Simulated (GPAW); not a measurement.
# AlP: which peaks come from the k-mesh?

AlP (space group F4̄3m, No. 216), a = 5.451 Å. Two runs with PBE in GPAW differ in the mesh of k-points. The plot shows ε₂, with Lorentzian lines of 0.30 eV full width. The finer run also keeps more bands (38 against 26), which lie too high to show in the plot.

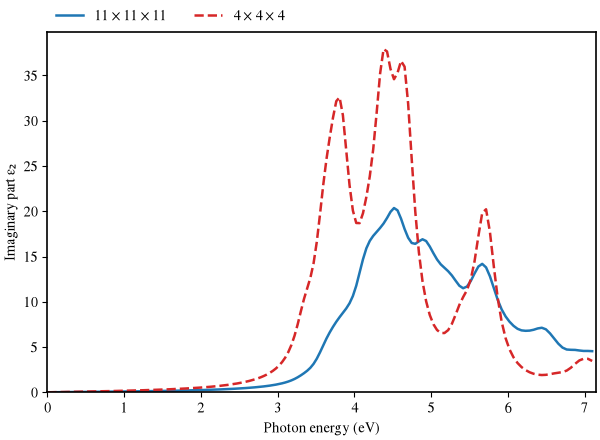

The two curves differ by up to 64 % of the tallest peak. The coarse mesh has peaks at 3.8 and 4.4 eV where the fine one gives less than two thirds of the height. With few points each transition shows as a line of its own, so such peaks belong largely to the sampling, not to the crystal.

Unless a measurement is named, the values are calculated.

Wall times in the study that this comes from, which may hold more runs than are used here (GPAW, PBE, AlP, 2 atoms, cutoff 500 eV), all on 1 thread of Arm Neoverse V1, shared host:

| run | k-mesh | local-field cutoff | wall time |
| --- | --- | --- | --- |
| SCF | 7×7×7 | – | 3.6 s |
| states at fixed density | 11×11×11 | – | 57 s |
| dielectric function | 11×11×11 | 60 eV | 5.1 s |
| states at fixed density | 4×4×4 | – | 4.2 s |
| dielectric function | 4×4×4 | 60 eV | 2.5 s |

Each time is that of one step. Some steps read the files of earlier runs, which need not all be listed here.
